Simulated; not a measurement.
# Relaxation around a Sc vacancy in ScOF

A Sc vacancy in ScOF, a crystal with space group P2₁/c: charge state −3, in a supercell of 47 atoms. The atoms were relaxed with PBEsol.

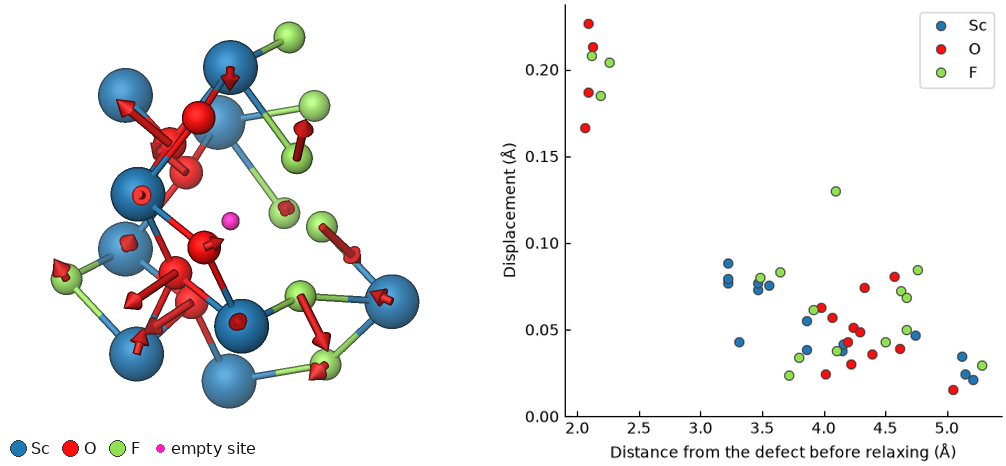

Left: the surroundings of the defect before relaxing, with arrows 7 times as long as the displacements. Right: how far each atom moves.

The nearest neighbours of the empty site are four O and three F. Their distance from it grows from 2.13 to 2.32 Å on average. The largest displacement is 0.23 Å; beyond 4.2 Å, half the shortest distance between a defect and its periodic image, no atom moves by more than 0.09 Å.

Measured cost: 18 s on 4 threads of Arm Neoverse V2, shared host (relaxation of atoms, PBEsol, Sc15O16F16, 47 atoms, charge -3, k-mesh 1×1×1, cutoff 420 eV).
